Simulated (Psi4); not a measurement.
# SO2F2 (sulfuryl fluoride): revPBE/6-311+G(d,p)

What is the vertical electron affinity of SO2F2 (sulfuryl fluoride) at revPBE/6-311+G**? 

The calculation is run with Psi4 1.11.

3 further runs of the same task are left out: 3 set aside as unsound or not needed.

**What was measured.**

From NIST CCCBDB, for the gas: dipole moment 1.12 D.

The results are compared with them further down.

### Step 1. The system as given

The species is SO2F2 (5 atoms), meant as a singlet with charge 0. SMILES: `O=S(=O)(F)F`. The shape is that of a PBE0-D4/def2-TZVP optimisation.

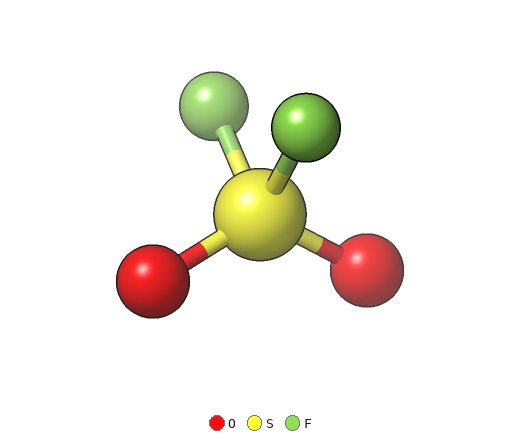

The structure, seen from a chosen angle (oxygen red, sulfur yellow, fluorine green).

### Step 2. Energy and forces at revPBE/6-311+G(d,p)

Contents of f2o2s.json:

```json
{
  "schema_name": "qcschema_input",
  "schema_version": 1,
  "molecule": {
    "schema_name": "qcschema_molecule",
    "schema_version": 2,
    "symbols": ["O", "S", "O", "F", "F"],
    "geometry": [-0.73359168, -0.28553762, 2.68662363, 0.13398158, -0.18311446, 0.18122474, 2.13463463, -1.62932186, -0.79122833, -2.15598854, -0.50569071, -1.58245666, 0.620964, 2.60366465, -0.49397441],
    "molecular_charge": 0,
    "molecular_multiplicity": 1,
    "fix_symmetry": "c1",
    "fix_com": true,
    "fix_orientation": true
  },
  "driver": "gradient",
  "model": {
    "method": "revpbe",
    "basis": "6-311+G**"
  },
  "keywords": {
    "reference": "rks",
    "puream": true,
    "e_convergence": 1e-09,
    "d_convergence": 1e-08,
    "scf_type": "pk",
    "dft_radial_points": 99,
    "dft_spherical_points": 590,
    "scf_properties": ["LOWDIN_CHARGES", "QUADRUPOLE", "WIBERG_LOWDIN_INDICES"]
  }
}
```

On the command line:

```sh
$ psi4 --qcschema f2o2s.json -n 1 --memory 1600MB
```

stdout:

```text
[...]
  Running in c1 symmetry.
[...]
  Nuclear repulsion =  291.836081374620903
[...]
  Multiplicity = 1
[...]
  Nalpha       = 25
  Nbeta        = 25
[...]
    Number of basis functions: 118
[...]
   @RKS iter   1:  -747.79035043644330    9.33196e-01   9.28756e-03 ADIIS/DIIS
[...]
   @RKS iter  13:  -748.17994332315720   -2.27374e-12   1.01169e-09 DIIS
[...]
    Orbital Energies [Eh]
    ---------------------
    Doubly Occupied:
       1A    -88.366382     2A    -24.360521     3A    -24.360504
       4A    -18.826275     5A    -18.826260     6A     -7.965131
       7A     -5.981191     8A     -5.980285     9A     -5.976672
      10A     -1.278793    11A     -1.203713    12A     -1.087174
      13A     -1.025097    14A     -0.678163    15A     -0.602103
      16A     -0.533300    17A     -0.520401    18A     -0.474894
      19A     -0.464653    20A     -0.445279    21A     -0.432206
      22A     -0.394753    23A     -0.380791    24A     -0.343031
      25A     -0.327350
[...]
  @RKS Final Energy:  -748.17994332315720
   => Energetics <=
    Nuclear Repulsion Energy =            291.8360813746209033
    One-Electron Energy =               -1612.6897491728000205
    Two-Electron Energy =                 636.4855610400561545
    DFT Exchange-Correlation Energy =     -63.8118365650341630
    Empirical Dispersion Energy =           0.0000000000000000
    VV10 Nonlocal Energy =                  0.0000000000000000
    Total Energy =                       -748.1799433231572038
[...]
 Multipole Moments:
 ------------------------------------------------------------------------------------
     Multipole            Electronic (a.u.)      Nuclear  (a.u.)        Total (a.u.)
 ------------------------------------------------------------------------------------
 L = 1.  Multiply by 2.5417464519 to convert [e a0] to [Debye]
 Dipole X            :          0.2967089           -0.4631720           -0.1664631
 Dipole Y            :         -0.4056254            0.6330583            0.2274328
 Dipole Z            :          0.3997819           -0.6251214           -0.2253395
 Magnitude           :                                                    0.3608512
 L = 2.  Multiply by 1.3450342976 to convert [e a0^2] to [Debye ang]
 Quadrupole XX       :       -111.7786931           86.3507369          -25.4279562
 Quadrupole XY       :          3.0802096           -2.1774457            0.9027639
[...]
  -Total Gradient:
     Atom            X                  Y                   Z
    ------   -----------------  -----------------  -----------------
       1        0.020007030870     0.001842818296    -0.056321333626
       2       -0.008522988293     0.011643641382    -0.011617745099
       3       -0.045042756472     0.032338580278     0.022542554348
       4        0.043428209627     0.006885800130     0.033164271979
       5       -0.009844713397    -0.052743740916     0.012260640154
[...]
```

The result, in JSON:

```text
{
 "driver": "gradient",
 "model": {
  "method": "revpbe",
  "basis": "6-311+G**"
 },
 "success": true,
 "return_result": [0.020007030870012793, 0.0018428182960275909, -0.05632133362600755, -0.008522988292551069, 0.01164364138238717, -0.01161774509948394, -0.045042756471753875, 0.03233858027814607, 0.02254255434838437, 0.0434282096270138, 0.006885800129969883, 0.03316427197935781, -0.009844713396526691, -0.052743740916130766, 0.012260640153766295],
 "properties": {
  "calcinfo_nbasis": 118,
  "calcinfo_nmo": 118,
  "calcinfo_nalpha": 25,
  "calcinfo_nbeta": 25,
  "calcinfo_natom": 5,
  "nuclear_repulsion_energy": 291.8360813746209,
  "return_energy": -748.1799433231572,
  "return_gradient": [0.020007030870012793, 0.0018428182960275909, -0.05632133362600755, -0.008522988292551069, 0.01164364138238717, -0.01161774509948394, -0.045042756471753875, 0.03233858027814607, 0.02254255434838437, 0.0434282096270138, 0.006885800129969883, 0.03316427197935781, -0.009844713396526691, -0.052743740916130766, 0.012260640153766295],
  "scf_one_electron_energy": -1612.6897491728,
  "scf_two_electron_energy": 636.4855610400562,
  "scf_xc_energy": -63.81183656503416,
  "scf_dipole_moment": [-0.1664630961533069, 0.22743283936010816, -0.2253395227990307],
  "scf_total_energy": -748.1799433231572,
  "scf_total_gradient": [0.020007030870012793, 0.0018428182960275909, -0.05632133362600755, -0.008522988292551069, 0.01164364138238717, -0.01161774509948394, -0.045042756471753875, 0.03233858027814607, 0.02254255434838437, 0.0434282096270138, 0.006885800129969883, 0.03316427197935781, -0.009844713396526691, -0.052743740916130766, 0.012260640153766295],
  "scf_iterations": 13
 }
}
```

Wall time 23 s (1 thread of AMD EPYC 7B13 (Zen 3), shared host); peak memory 0.69 GiB.

### Step 3. The doublet anion

Contents of input.inp:

```
memory 1600 mb

molecule geom {
  -1 2
  O     -0.388200    -0.151100     1.421700
  S      0.070900    -0.096900     0.095900
  O      1.129600    -0.862200    -0.418700
  F     -1.140900    -0.267600    -0.837400
  F      0.328600     1.377800    -0.261400
  units angstrom
  symmetry c1
  no_reorient
  no_com
}

set {
  basis 6-311+G**
  reference uks
  puream true
  e_convergence 1e-09
  d_convergence 1e-08
  scf_type pk
  dft_radial_points 99
  dft_spherical_points 590
  maxiter 200
}

E, wfn = gradient("revpbe", return_wfn=True)
```

On the command line:

```sh
$ psi4 -i input.inp -o input.out -n 1
```

input.out:

```text
[...]
  Running in c1 symmetry.
[...]
  Nuclear repulsion =  291.836081150759412
[...]
  Multiplicity = 2
[...]
  Nalpha       = 26
  Nbeta        = 25
[...]
    Number of basis functions: 118
[...]
   @UKS iter   1:  -747.62391437889403    1.09963e+00   1.02806e-02 ADIIS/DIIS
[...]
   @UKS iter  15:  -748.15204652882062   -4.41105e-11   7.18267e-09 DIIS
[...]
   @S^2 Observed:                7.502146511E-01
[...]
    Orbital Energies [Eh]
    ---------------------
    Alpha Occupied:
       1A    -88.154759     2A    -24.156009     3A    -24.155989
       4A    -18.624227     5A    -18.624214     6A     -7.754745
       7A     -5.770492     8A     -5.769886     9A     -5.766678
      10A     -1.076715    11A     -1.002721    12A     -0.887823
      13A     -0.826216    14A     -0.481813    15A     -0.405103
      16A     -0.339419    17A     -0.325091    18A     -0.279008
      19A     -0.267590    20A     -0.248527    21A     -0.239707
      22A     -0.201387    23A     -0.185427    24A     -0.148742
      25A     -0.133814    26A      0.100391
    Alpha Virtual:
[...]
  @UKS Final Energy:  -748.15204652882062
   => Energetics <=
    Nuclear Repulsion Energy =            291.8360811507594121
    One-Electron Energy =               -1622.6889282446695688
    Two-Electron Energy =                 646.6899213281817538
    DFT Exchange-Correlation Energy =     -63.9891207630921528
    Empirical Dispersion Energy =           0.0000000000000000
    VV10 Nonlocal Energy =                  0.0000000000000000
    Total Energy =                       -748.1520465288206196
[...]
 Multipole Moments:
 ------------------------------------------------------------------------------------
     Multipole            Electronic (a.u.)      Nuclear  (a.u.)        Total (a.u.)
 ------------------------------------------------------------------------------------
 L = 1.  Multiply by 2.5417464519 to convert [e a0] to [Debye]
 Dipole X            :          0.3918274           -0.4631719           -0.0713445
 Dipole Y            :         -0.5352362            0.6330583            0.0978220
 Dipole Z            :          0.5286108           -0.6251214           -0.0965106
 Magnitude           :                                                    0.1548337
[...]
  -Total Gradient:
     Atom            X                  Y                   Z
    ------   -----------------  -----------------  -----------------
       1        0.029015123620     0.004820945298    -0.087781828267
       2       -0.018461341348     0.025220080567    -0.025047128192
       3       -0.070061688927     0.051257198364     0.032334700784
       4        0.076319506279     0.011455800188     0.058515679388
       5       -0.016787854352    -0.092785505155     0.022005558124
[...]
```

Wall time 36 s (1 thread of AMD EPYC 7B13 (Zen 3), shared host); peak memory 0.7 GiB.

### Step 4. What came out

At revPBE/6-311+G**:

```
                                         quantity          value
                      singlet SO2F2: total energy  -748.17994 Eh
                     singlet SO2F2: dipole moment         0.92 D
                       singlet SO2F2: HOMO energy       -8.91 eV
                       singlet SO2F2: LUMO energy       -1.67 eV
                     singlet SO2F2: HOMO–LUMO gap        7.24 eV
          singlet SO2F2: largest force on an atom     3.078 eV/Å
                      doublet anion: total energy  -748.15205 Eh
doublet anion: HOMO energy (highest over α and β)        2.73 eV
 doublet anion: LUMO energy (lowest over α and β)        3.05 eV
                              doublet anion: ⟨S²⟩          0.750
          doublet anion: largest force on an atom     4.980 eV/Å
vertical electron affinity (to the doublet anion)      -0.759 eV
```

**Reading.** The anion lies 0.76 eV (17.5 kcal/mol) above the neutral: the electron isn't bound at this level, and such a value depends on the basis. The largest force (singlet SO2F2) is 3.08 eV/Å: the shape isn't a stationary point for this species at this level. At revPBE/6-311+G**: Experiment gives 1.12 D for the dipole moment (NIST CCCBDB), so the computed value is 0.20 D (18 %) too low. The HOMO (doublet anion) lies at positive energy, 2.73 eV, as semi-local functionals often give for anions; only total energies tell whether the electron is bound.
